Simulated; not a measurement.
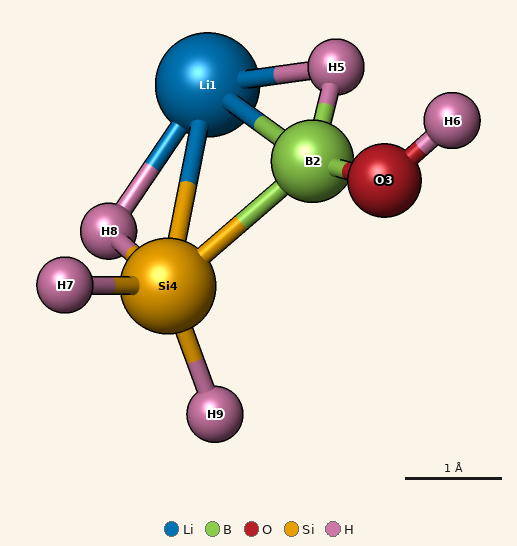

**Figure 1.** The structure as given in the input (ball-and-stick view, seen at a tilt; atoms are numbered from 1 in the order of the input). Sticks mark near contacts.

# Run report: LiBSiH$_{5}$O (charge +1), single-point calculation

The run: single-point calculation of LiBSiH$_{5}$O, charge +1. Method and program: RKS wB97M-V/def2-TZVPP.

The geometry comes from this level: PBE0-D4/def2-TZVP.

**Input**
```yaml
crystal:
  periodic: [false, false, false]
  atoms:
    - {symbol: Li, position_ang: [-2.350568, -0.123363, -0.377765]}
    - {symbol: B, position_ang: [-0.177893, 0.886101, 0.179971]}
    - {symbol: O, position_ang: [0.835532, 1.653340, 0.550976]}
    - {symbol: Si, position_ang: [0.178991, -1.020810, -0.473452]}
    - {symbol: H, position_ang: [-1.318158, 1.361191, 0.244429]}
    - {symbol: H, position_ang: [0.645420, 2.548913, 0.855468]}
    - {symbol: H, position_ang: [0.719630, -1.900167, 0.584561]}
    - {symbol: H, position_ang: [-1.212455, -1.563761, -0.787185]}
    - {symbol: H, position_ang: [0.917361, -1.059593, -1.753536]}
basis:
  gaussian: {orbitals: def2-TZVPP}
total_charge: 1
hamiltonian: {xc: {name: wB97M-V}}
```

Launched with:
```bash
dft run in.yaml --threads 2 --pin off --events-out ev --progress --plain --max-ram 4352MiB
```

**Log**
```
Functional definition: wB97M-V
  name "wB97M-V"
  cite "Mardirossian & Head-Gordon, J. Chem. Phys. 144, 214110 (2016) doi:10.1063/1.4952647"
  cite "Becke, J. Chem. Phys. 107, 8554 (1997) doi:10.1063/1.475007"
  cite "Vydrov & Van Voorhis, J. Chem. Phys. 133, 244103 (2010) doi:10.1063/1.3521275"
  # Of w^i u^j: cxij and so on, Table III.
  parameter omega = 0.3/bohr
  parameter cx = 0.15
  parameter cx01 = 1.007
  parameter cx10 = 0.259
  parameter css00 = 0.443
  parameter css04 = -1.437
  parameter css10 = -4.535
  parameter css20 = -3.390
  parameter css43 = 4.278
  parameter cos00 = 1.000
  parameter cos10 = 1.358
  parameter cos20 = 2.924
  parameter cos21 = -8.812
  parameter cos60 = -1.390
  parameter cos61 = 9.142
  parameter b = 6.0
  parameter c = 0.01
  gx(w, u) = 1 - cx + cx01*u + cx10*w
  gss(w, u) = css00 + css04*u^4 + css10*w + css20*w^2 + css43*w^4*u^3
  gos(w, u) = cos00 + cos10*w + (cos20 + cos21*u)*w^2 + (cos60 + cos61*u)*w^6
  exchange = spin_sum(e_x_unif_sr(omega)*gx(b97_w, b97_u_x)) + cx*exact_x_sr(omega) + exact_x_lr(omega)
  correlation = spin_sum(e_c_pw_mod_same_spin*gss(b97_w, b97_u_same))
      + integral(e_c_pw_mod_opposite_spin*gos(b97_w_opposite, b97_u_opposite)) + vv10(b, c)
1051 factors; their error is unknown
293 factors; integrals over basis functions are off by at most 3.2e-5 eV
mean field evaluation 1: about -10872.3039 eV, gradient 7.3e1 eV
mean field evaluation 2: about -10867.3978 eV, gradient 9.0e1 eV
mean field evaluation 4: about -10881.3764 eV, gradient 2.3e0 eV
mean field evaluation 8: about -10881.3947 eV, gradient 6.7e-2 eV
mean field evaluation 16: about -10881.3969 eV, gradient 2.1e-5 eV
mean field -10881.39686790 eV, -399.8839592196 hartree, gradient 2.1e-5 eV, S^2 0.000000; 0 other end points of the search recorded, 0 dependent functions left out
reference -10881.39693265 eV, -399.8839615991 hartree; 17, 17 occupied and 176, 176 virtual orbitals, 1051 factors
Total energy: -10881.39693265 eV, -399.8839615991 hartree
```

**Results in brief**

```tsv
quantity	value
outcome	converged
total energy	−10881.3969 eV
SCF solution under orbital rotations	stable
hardware	2 threads of Arm Neoverse V1, 23 GiB of memory available, shared host
wall time	10 s (CPU time 19 s)
peak memory	0.41 GiB
```
